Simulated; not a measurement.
# AlGaNH (triplet): PBE, revPBE, r2SCAN, PBE0, B3LYP, r2SCAN0 over vertical spin and charge gaps and displaced geometries, cc-pVDZ

Aim: run AlGaNH (triplet) with these functionals over vertical spin and charge gaps and displaced geometries, and hold them against the top wave-function level at the same points.

Program: an electronic-structure code, Gaussian basis. Level of theory: cc-pVDZ, all electrons in the functionals. These are calculated values, not measurements.

To be run: PBE, revPBE, r2SCAN, PBE0, B3LYP, r2SCAN0, at charge 0, triplet; charge 0, singlet; charge 0, quintet; charge 1, doublet; charge 1, quartet; displaced geometry v1; displaced geometry v2 (not every functional at every point).

29 further runs of the same task are left out: 1 for a known fault of the program, 15 that didn't finish, 13 set aside as unsound or not needed. Runs told in other sessions of the task aren't counted.

## Step 1: The system

The geometry is a PBE0/def2-TZVP stationary point (not a proven minimum). No spin-orbit coupling is included. The filled d shell of Ga may be among the frozen orbitals whatever the setting's name suggests.

4 atoms, charge 0, spin multiplicity 3.

Atoms are counted from 1 here; the program's logs count them from 0.

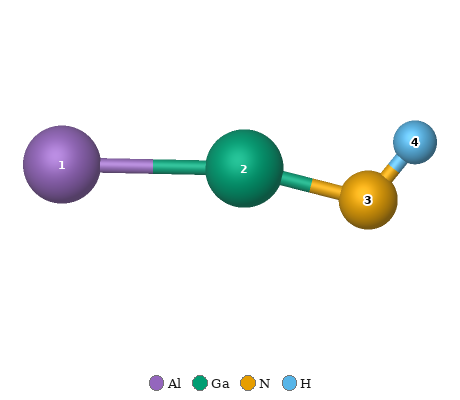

The geometry (aluminium purple, gallium teal, nitrogen amber, hydrogen blue); atoms are numbered from 1 in the order of the file.

No dispersion term is added. B3LYP takes the VWN-RPA correlation.

The geometry shown and the zero of energy belong to the point charge 0, triplet. The yardstick, UCCSD(T), and other wave-function levels (R restricted, U unrestricted, valence and pair active spaces) come from earlier runs.

## Step 2: PBE, charge 0, triplet

The input, in.yaml:

```yaml
crystal:
  periodic: [false, false, false]
  atoms:
    - {symbol: Al, position_ang: [0.000021, -0.136638, 2.881445]}
    - {symbol: Ga, position_ang: [0.000052, -0.021326, 0.384016]}
    - {symbol: N, position_ang: [0.000018, -0.338664, -1.338437]}
    - {symbol: H, position_ang: [-0.000090, 0.496627, -1.927023]}
basis:
  gaussian: {orbitals: cc-pVDZ}
magnetization: {spin_polarized: true, initial_magnetization: 2}
hamiltonian: {xc: {name: PBE}}
output: {orbitals: {seedname: orbitals}}
```

Run with:

```
$ dft run in.yaml --threads 1 --pin off --events-out ev --progress --plain --max-ram 2393MiB
```

The program printed, cut to the lines that bear on the results:

```text
Functional definition: PBE
  name "PBE"
  cite "Perdew, Burke & Ernzerhof, Phys. Rev. Lett. 77, 3865 (1996) doi:10.1103/PhysRevLett.77.3865"
  parent pbe
[...]
887 factors; their error is unknown
[...]
mean field -60464.10974519 eV, -2222.0150490902 hartree, gradient 8.6e-6 eV, S^2 2.007340; 10 other end points of the search recorded, 0 dependent functions left out
reference -60464.10978009 eV, -2222.0150503728 hartree; 27, 25 occupied and 37, 39 virtual orbitals, 887 factors
Total energy: -60464.10978009 eV, -2222.0150503728 hartree
```

Run time: 16 s. Hardware: 1 thread of Arm Neoverse N1, shared host.

From the report: ⟨S²⟩ of the determinant 2.007 (pure triplet: 2.00).

## Step 3: PBE, charge 0, singlet

Changes to in.yaml since step 2:

```diff
@@ -9,3 +9,3 @@
   gaussian: {orbitals: cc-pVDZ}
-magnetization: {spin_polarized: true, initial_magnetization: 2}
+magnetization: {spin_polarized: true, initial_magnetization: 0}
 hamiltonian: {xc: {name: PBE}}
```

Launched as before.

The program printed, cut to the lines that bear on the results:

```text
Functional definition: PBE
  name "PBE"
  cite "Perdew, Burke & Ernzerhof, Phys. Rev. Lett. 77, 3865 (1996) doi:10.1103/PhysRevLett.77.3865"
  parent pbe
[...]
887 factors; their error is unknown
[...]
mean field -60465.01582836 eV, -2222.0483470326 hartree, gradient 1.1e-5 eV, S^2 0.000000; 7 other end points of the search recorded, 0 dependent functions left out
reference -60465.01586094 eV, -2222.0483482297 hartree; 26, 26 occupied and 38, 38 virtual orbitals, 887 factors
Total energy: -60465.01586094 eV, -2222.0483482297 hartree
```

Run time: 12 s. Hardware: 1 thread of Arm Neoverse N1, shared host.

From the report: ⟨S²⟩ of the determinant 0.000 (pure singlet: 0.00).

From charge 0, triplet: -20.9 kcal/mol.

## Step 4: PBE, charge 0, quintet

Changes to in.yaml since step 3:

```diff
@@ -9,3 +9,3 @@
   gaussian: {orbitals: cc-pVDZ}
-magnetization: {spin_polarized: true, initial_magnetization: 0}
+magnetization: {spin_polarized: true, initial_magnetization: 4}
 hamiltonian: {xc: {name: PBE}}
```

Launched as before.

The program printed, cut to the lines that bear on the results:

```text
Functional definition: PBE
  name "PBE"
  cite "Perdew, Burke & Ernzerhof, Phys. Rev. Lett. 77, 3865 (1996) doi:10.1103/PhysRevLett.77.3865"
  parent pbe
[...]
887 factors; their error is unknown
[...]
mean field -60462.31086587 eV, -2221.9489414945 hartree, gradient 7.3e-6 eV, S^2 6.004192; 3 other end points of the search recorded, 0 dependent functions left out
reference -60462.31090250 eV, -2221.9489428407 hartree; 28, 24 occupied and 36, 40 virtual orbitals, 887 factors
Total energy: -60462.31090250 eV, -2221.9489428407 hartree
```

Wall time 6.5 s (1 thread of Arm Neoverse N1, shared host).

From the report: ⟨S²⟩ of the determinant 6.004 (pure quintet: 6.00).

From charge 0, triplet: +41.5 kcal/mol.

## Step 5: PBE, charge 1, quartet

Changes to in.yaml since step 4:

```diff
@@ -9,3 +9,4 @@
   gaussian: {orbitals: cc-pVDZ}
-magnetization: {spin_polarized: true, initial_magnetization: 4}
+total_charge: 1
+magnetization: {spin_polarized: true, initial_magnetization: 3}
 hamiltonian: {xc: {name: PBE}}
```

Same command.

The program printed, cut to the lines that bear on the results:

```text
Functional definition: PBE
  name "PBE"
  cite "Perdew, Burke & Ernzerhof, Phys. Rev. Lett. 77, 3865 (1996) doi:10.1103/PhysRevLett.77.3865"
  parent pbe
[...]
887 factors; their error is unknown
[...]
mean field -60455.93003591 eV, -2221.7144503186 hartree, gradient 7.3e-6 eV, S^2 3.756565; 8 other end points of the search recorded, 0 dependent functions left out
reference -60455.93007511 eV, -2221.7144517589 hartree; 27, 24 occupied and 37, 40 virtual orbitals, 887 factors
Total energy: -60455.93007511 eV, -2221.7144517589 hartree
```

Wall time 25 s (1 thread of Arm Neoverse N1, shared host).

From the report: ⟨S²⟩ of the determinant 3.757 (pure quartet: 3.75).

From charge 0, triplet: +188.6 kcal/mol.

## Step 6: PBE, displaced geometry v1

The input, in.yaml:

```yaml
crystal:
  periodic: [false, false, false]
  atoms:
    - {symbol: Al, position_ang: [0.002358, -0.138482, 2.903666]}
    - {symbol: Ga, position_ang: [0.001556, -0.039313, 0.395083]}
    - {symbol: N, position_ang: [0.049486, -0.297341, -1.369983]}
    - {symbol: H, position_ang: [-0.053399, 0.475136, -1.928766]}
basis:
  gaussian: {orbitals: cc-pVDZ}
magnetization: {spin_polarized: true, initial_magnetization: 2}
hamiltonian: {xc: {name: PBE}}
output: {orbitals: {seedname: orbitals}}
```

The command is unchanged.

The program printed, cut to the lines that bear on the results:

```text
Functional definition: PBE
  name "PBE"
  cite "Perdew, Burke & Ernzerhof, Phys. Rev. Lett. 77, 3865 (1996) doi:10.1103/PhysRevLett.77.3865"
  parent pbe
[...]
887 factors; their error is unknown
[...]
mean field -60463.96253503 eV, -2222.0096392165 hartree, gradient 9.1e-6 eV, S^2 2.007916; 10 other end points of the search recorded, 0 dependent functions left out
reference -60463.96256979 eV, -2222.0096404939 hartree; 27, 25 occupied and 37, 39 virtual orbitals, 887 factors
Total energy: -60463.96256979 eV, -2222.0096404939 hartree
```

Run time: 15 s. Hardware: 1 thread of Arm Neoverse N1, shared host.

From the report: ⟨S²⟩ of the determinant 2.008 (pure triplet: 2.00).

From charge 0, triplet: +3.4 kcal/mol.

## Step 7: PBE, displaced geometry v2

The input, in.yaml:

```yaml
crystal:
  periodic: [false, false, false]
  atoms:
    - {symbol: Al, position_ang: [0.113990, -0.053845, 2.123212]}
    - {symbol: Ga, position_ang: [-0.050853, 0.069841, -0.362623]}
    - {symbol: N, position_ang: [0.025733, -0.279921, -2.093256]}
    - {symbol: H, position_ang: [0.108734, 0.500101, -2.663628]}
basis:
  gaussian: {orbitals: cc-pVDZ}
magnetization: {spin_polarized: true, initial_magnetization: 2}
hamiltonian: {xc: {name: PBE}}
output: {orbitals: {seedname: orbitals}}
```

Same command.

The program printed, cut to the lines that bear on the results:

```text
Functional definition: PBE
  name "PBE"
  cite "Perdew, Burke & Ernzerhof, Phys. Rev. Lett. 77, 3865 (1996) doi:10.1103/PhysRevLett.77.3865"
  parent pbe
[...]
887 factors; their error is unknown
[...]
mean field -60464.00337246 eV, -2222.0111399644 hartree, gradient 3.9e-6 eV, S^2 2.007654; 10 other end points of the search recorded, 0 dependent functions left out
reference -60464.00340754 eV, -2222.0111412535 hartree; 27, 25 occupied and 37, 39 virtual orbitals, 887 factors
Total energy: -60464.00340754 eV, -2222.0111412535 hartree
```

Run time: 15 s. Hardware: 1 thread of Arm Neoverse N1, shared host.

From the report: ⟨S²⟩ of the determinant 2.008 (pure triplet: 2.00).

From charge 0, triplet: +2.5 kcal/mol.

## Step 8: revPBE, charge 0, triplet

The input, in.yaml:

```yaml
crystal:
  periodic: [false, false, false]
  atoms:
    - {symbol: Al, position_ang: [0.000021, -0.136638, 2.881445]}
    - {symbol: Ga, position_ang: [0.000052, -0.021326, 0.384016]}
    - {symbol: N, position_ang: [0.000018, -0.338664, -1.338437]}
    - {symbol: H, position_ang: [-0.000090, 0.496627, -1.927023]}
basis:
  gaussian: {orbitals: cc-pVDZ}
magnetization: {spin_polarized: true, initial_magnetization: 2}
hamiltonian: {xc: {name: revPBE}}
```

Same command.

The program printed, cut to the lines that bear on the results:

```text
Functional definition: revPBE
  name "revPBE"
  cite "Zhang & Yang, Phys. Rev. Lett. 80, 890 (1998) doi:10.1103/PhysRevLett.80.890"
  cite "Perdew, Burke & Ernzerhof, Phys. Rev. Lett. 77, 3865 (1996) doi:10.1103/PhysRevLett.77.3865"
[...]
887 factors; their error is unknown
[...]
mean field -60471.88012299 eV, -2222.3006052073 hartree, gradient 8.0e-6 eV, S^2 2.008178; 10 other end points of the search recorded, 0 dependent functions left out
reference -60471.88016632 eV, -2222.3006067998 hartree; 27, 25 occupied and 37, 39 virtual orbitals, 887 factors
Total energy: -60471.88016632 eV, -2222.3006067998 hartree
```

Wall time 15 s (1 thread of Arm Neoverse N1, shared host).

From the report: ⟨S²⟩ of the determinant 2.008 (pure triplet: 2.00).

## Step 9: revPBE, charge 1, quartet

Changes to in.yaml since step 8:

```diff
@@ -9,3 +9,4 @@
   gaussian: {orbitals: cc-pVDZ}
-magnetization: {spin_polarized: true, initial_magnetization: 2}
+total_charge: 1
+magnetization: {spin_polarized: true, initial_magnetization: 3}
 hamiltonian: {xc: {name: revPBE}}
```

The command is unchanged.

The program printed, cut to the lines that bear on the results:

```text
Functional definition: revPBE
  name "revPBE"
  cite "Zhang & Yang, Phys. Rev. Lett. 80, 890 (1998) doi:10.1103/PhysRevLett.80.890"
  cite "Perdew, Burke & Ernzerhof, Phys. Rev. Lett. 77, 3865 (1996) doi:10.1103/PhysRevLett.77.3865"
[...]
887 factors; their error is unknown
[...]
mean field -60463.80716424 eV, -2222.0039294452 hartree, gradient 4.6e-6 eV, S^2 3.757320; 8 other end points of the search recorded, 0 dependent functions left out
reference -60463.80721291 eV, -2222.0039312338 hartree; 27, 24 occupied and 37, 40 virtual orbitals, 887 factors
Total energy: -60463.80721291 eV, -2222.0039312338 hartree
```

It took 30 s on 1 thread of Arm Neoverse N1, shared host.

From the report: ⟨S²⟩ of the determinant 3.757 (pure quartet: 3.75).

From charge 0, triplet: +186.2 kcal/mol.

## Step 10: r2SCAN, charge 0, triplet

Changes to in.yaml since step 9:

```diff
@@ -9,4 +9,4 @@
   gaussian: {orbitals: cc-pVDZ}
-total_charge: 1
-magnetization: {spin_polarized: true, initial_magnetization: 3}
-hamiltonian: {xc: {name: revPBE}}
+magnetization: {spin_polarized: true, initial_magnetization: 2}
+hamiltonian: {xc: {name: r2SCAN}}
+output: {forces: true}
```

The command is unchanged.

The program printed:

```text
Functional definition: r2SCAN
  name "r2SCAN"
  cite "Furness, Kaplan, Ning, Perdew & Sun, J. Phys. Chem. Lett. 11, 8208 (2020) doi:10.1021/acs.jpclett.0c02405"
  cite "Furness, Kaplan, Ning, Perdew & Sun, J. Phys. Chem. Lett. 11, 9248 (2020) doi:10.1021/acs.jpclett.0c03077"
  parent r2scan
  parameter k0 = 0.174
  parameter k1 = 0.065
  parameter a1 = 4.9479
  exchange = r2scan_x(k0 = k0, k1 = k1, a1 = a1)
  correlation = r2scan_c
887 factors; their error is unknown
mean field evaluation 1: about -60459.9709 eV, gradient 5.3e1 eV
mean field evaluation 2: about -60241.3225 eV, gradient 1.2e2 eV
mean field evaluation 4: about -60413.6518 eV, gradient 6.9e1 eV
mean field evaluation 8: about -60475.4011 eV, gradient 1.4e0 eV
mean field evaluation 16: about -60475.3939 eV, gradient 7.2e-2 eV
mean field evaluation 32: about -60475.3939 eV, gradient 1.4e-6 eV
mean field evaluation 64: about -60475.2415 eV, gradient 6.9e-1 eV
mean field -60475.39390801 eV, -2222.4297344251 hartree, gradient 1.4e-6 eV, S^2 2.022175; 10 other end points of the search recorded, 0 dependent functions left out
the calculation of the forces begins
reference -60475.39392221 eV, -2222.4297349469 hartree; 27, 25 occupied and 37, 39 virtual orbitals, 887 factors
Total energy: -60475.39392221 eV, -2222.4297349469 hartree
Atom 0 at     0.000021    -0.136638     2.881445 Å, force     0.000014     0.010379    -0.156956 eV/Å
Atom 1 at     0.000052    -0.021326     0.384016 Å, force    -0.000030     0.017671     0.238616 eV/Å
Atom 2 at     0.000018    -0.338664    -1.338437 Å, force     0.000059    -0.433150     0.167607 eV/Å
Atom 3 at    -0.000090     0.496627    -1.927023 Å, force    -0.000044     0.405099    -0.249267 eV/Å
Dipole moment:    -0.000016     0.239880     0.536817 e Å
```

Run time: 41 s. Hardware: 1 thread of Arm Neoverse N1, shared host.

From the report: ⟨S²⟩ of the determinant 2.022 (pure triplet: 2.00).

## Step 11: r2SCAN, charge 0, singlet

Changes to in.yaml since step 10:

```diff
@@ -9,4 +9,3 @@
   gaussian: {orbitals: cc-pVDZ}
-magnetization: {spin_polarized: true, initial_magnetization: 2}
+magnetization: {spin_polarized: true, initial_magnetization: 0}
 hamiltonian: {xc: {name: r2SCAN}}
-output: {forces: true}
```

Launched as before.

The program printed, cut to the lines that bear on the results:

```text
Functional definition: r2SCAN
  name "r2SCAN"
  cite "Furness, Kaplan, Ning, Perdew & Sun, J. Phys. Chem. Lett. 11, 8208 (2020) doi:10.1021/acs.jpclett.0c02405"
  cite "Furness, Kaplan, Ning, Perdew & Sun, J. Phys. Chem. Lett. 11, 9248 (2020) doi:10.1021/acs.jpclett.0c03077"
  parent r2scan
[...]
887 factors; their error is unknown
[...]
mean field -60476.13631771 eV, -2222.4570174784 hartree, gradient 3.5e-6 eV, S^2 0.099170; 11 other end points of the search recorded, 0 dependent functions left out
reference -60476.13633160 eV, -2222.4570179888 hartree; 26, 26 occupied and 38, 38 virtual orbitals, 887 factors
Total energy: -60476.13633160 eV, -2222.4570179888 hartree
```

Run time: 63 s. Hardware: 1 thread of Arm Neoverse N1, shared host.

From the report: ⟨S²⟩ of the determinant 0.099 (pure singlet: 0.00).

From charge 0, triplet: -17.1 kcal/mol.

## Step 12: r2SCAN, charge 0, quintet

Changes to in.yaml since step 11:

```diff
@@ -9,3 +9,3 @@
   gaussian: {orbitals: cc-pVDZ}
-magnetization: {spin_polarized: true, initial_magnetization: 0}
+magnetization: {spin_polarized: true, initial_magnetization: 4}
 hamiltonian: {xc: {name: r2SCAN}}
```

Same command.

The program printed, cut to the lines that bear on the results:

```text
Functional definition: r2SCAN
  name "r2SCAN"
  cite "Furness, Kaplan, Ning, Perdew & Sun, J. Phys. Chem. Lett. 11, 8208 (2020) doi:10.1021/acs.jpclett.0c02405"
  cite "Furness, Kaplan, Ning, Perdew & Sun, J. Phys. Chem. Lett. 11, 9248 (2020) doi:10.1021/acs.jpclett.0c03077"
  parent r2scan
[...]
887 factors; their error is unknown
[...]
mean field -60473.98529111 eV, -2222.3779687088 hartree, gradient 3.4e-5 eV, S^2 6.011165; 2 other end points of the search recorded, 0 dependent functions left out
reference -60473.98530550 eV, -2222.3779692376 hartree; 28, 24 occupied and 36, 40 virtual orbitals, 887 factors
Total energy: -60473.98530550 eV, -2222.3779692376 hartree
```

Wall time 16 s (1 thread of Arm Neoverse N1, shared host).

From the report: ⟨S²⟩ of the determinant 6.011 (pure quintet: 6.00).

From charge 0, triplet: +32.5 kcal/mol.

## Step 13: r2SCAN, charge 1, quartet

Changes to in.yaml since step 12:

```diff
@@ -9,3 +9,5 @@
   gaussian: {orbitals: cc-pVDZ}
-magnetization: {spin_polarized: true, initial_magnetization: 4}
+total_charge: 1
+magnetization: {spin_polarized: true, initial_magnetization: 3}
 hamiltonian: {xc: {name: r2SCAN}}
+output: {forces: true}
```

Launched as before.

The program printed:

```text
Functional definition: r2SCAN
  name "r2SCAN"
  cite "Furness, Kaplan, Ning, Perdew & Sun, J. Phys. Chem. Lett. 11, 8208 (2020) doi:10.1021/acs.jpclett.0c02405"
  cite "Furness, Kaplan, Ning, Perdew & Sun, J. Phys. Chem. Lett. 11, 9248 (2020) doi:10.1021/acs.jpclett.0c03077"
  parent r2scan
  parameter k0 = 0.174
  parameter k1 = 0.065
  parameter a1 = 4.9479
  exchange = r2scan_x(k0 = k0, k1 = k1, a1 = a1)
  correlation = r2scan_c
887 factors; their error is unknown
mean field evaluation 1: about -60427.5146 eV, gradient 7.8e1 eV
mean field evaluation 2: about -60049.9731 eV, gradient 1.2e2 eV
mean field evaluation 4: about -60459.9020 eV, gradient 2.8e1 eV
mean field evaluation 8: about -60467.4916 eV, gradient 4.3e-1 eV
mean field evaluation 16: about -60467.4616 eV, gradient 1.8e-3 eV
mean field evaluation 32: about -60467.4620 eV, gradient 1.2e-2 eV
mean field evaluation 64: about -60467.4620 eV, gradient 1.5e-3 eV
mean field evaluation 96: about -60467.4618 eV, gradient 2.3e-2 eV
mean field -60467.46198098 eV, -2222.1382414833 hartree, gradient 1.1e-8 eV, S^2 3.765963; 7 other end points of the search recorded, 0 dependent functions left out
the calculation of the forces begins
reference -60467.46199622 eV, -2222.1382420434 hartree; 27, 24 occupied and 37, 40 virtual orbitals, 887 factors
Total energy: -60467.46199622 eV, -2222.1382420434 hartree
Atom 0 at     0.000021    -0.136638     2.881445 Å, force    -0.011125     0.017808    -0.220268 eV/Å
Atom 1 at     0.000052    -0.021326     0.384016 Å, force     0.025010     0.393923     3.151406 eV/Å
Atom 2 at     0.000018    -0.338664    -1.338437 Å, force    -0.007031    -0.870017    -2.366500 eV/Å
Atom 3 at    -0.000090     0.496627    -1.927023 Å, force    -0.006854     0.458285    -0.564637 eV/Å
Dipole moment:     0.014061     0.231856     0.682871 e Å
```

Run time: 97 s. Hardware: 1 thread of Arm Neoverse N1, shared host.

From the report: ⟨S²⟩ of the determinant 3.766 (pure quartet: 3.75).

From charge 0, triplet: +182.9 kcal/mol.

## Step 14: r2SCAN, displaced geometry v1

The input, in.yaml:

```yaml
crystal:
  periodic: [false, false, false]
  atoms:
    - {symbol: Al, position_ang: [0.002358, -0.138482, 2.903666]}
    - {symbol: Ga, position_ang: [0.001556, -0.039313, 0.395083]}
    - {symbol: N, position_ang: [0.049486, -0.297341, -1.369983]}
    - {symbol: H, position_ang: [-0.053399, 0.475136, -1.928766]}
basis:
  gaussian: {orbitals: cc-pVDZ}
magnetization: {spin_polarized: true, initial_magnetization: 2}
hamiltonian: {xc: {name: r2SCAN}}
output: {forces: true}
```

The command is unchanged.

The program printed:

```text
Functional definition: r2SCAN
  name "r2SCAN"
  cite "Furness, Kaplan, Ning, Perdew & Sun, J. Phys. Chem. Lett. 11, 8208 (2020) doi:10.1021/acs.jpclett.0c02405"
  cite "Furness, Kaplan, Ning, Perdew & Sun, J. Phys. Chem. Lett. 11, 9248 (2020) doi:10.1021/acs.jpclett.0c03077"
  parent r2scan
  parameter k0 = 0.174
  parameter k1 = 0.065
  parameter a1 = 4.9479
  exchange = r2scan_x(k0 = k0, k1 = k1, a1 = a1)
  correlation = r2scan_c
887 factors; their error is unknown
mean field evaluation 1: about -60458.9584 eV, gradient 5.4e1 eV
mean field evaluation 2: about -60234.8909 eV, gradient 1.2e2 eV
mean field evaluation 4: about -60410.8954 eV, gradient 7.0e1 eV
mean field evaluation 8: about -60475.2493 eV, gradient 1.3e0 eV
mean field evaluation 16: about -60475.2489 eV, gradient 6.5e-2 eV
mean field evaluation 32: about -60475.2490 eV, gradient 2.7e-5 eV
mean field evaluation 64: about -60473.7580 eV, gradient 1.9e0 eV
mean field -60475.24896274 eV, -2222.4244077846 hartree, gradient 7.5e-6 eV, S^2 2.026827; 10 other end points of the search recorded, 0 dependent functions left out
the calculation of the forces begins
reference -60475.24897696 eV, -2222.4244083072 hartree; 27, 25 occupied and 37, 39 virtual orbitals, 887 factors
Total energy: -60475.24897696 eV, -2222.4244083072 hartree
Atom 0 at     0.002358    -0.138482     2.903666 Å, force     0.002222    -0.012681    -0.160194 eV/Å
Atom 1 at     0.001556    -0.039313     0.395083 Å, force     0.009609    -0.031641    -0.601285 eV/Å
Atom 2 at     0.049486    -0.297341    -1.369983 Å, force     0.406151    -3.086988     2.935230 eV/Å
Atom 3 at    -0.053399     0.475136    -1.928766 Å, force    -0.417981     3.131311    -2.173751 eV/Å
Dipole moment:    -0.033194     0.216986     0.518725 e Å
```

Run time: 51 s. Hardware: 1 thread of Arm Neoverse N1, shared host.

From the report: ⟨S²⟩ of the determinant 2.027 (pure triplet: 2.00).

From charge 0, triplet: +3.3 kcal/mol.

[end of part 1 of 3]
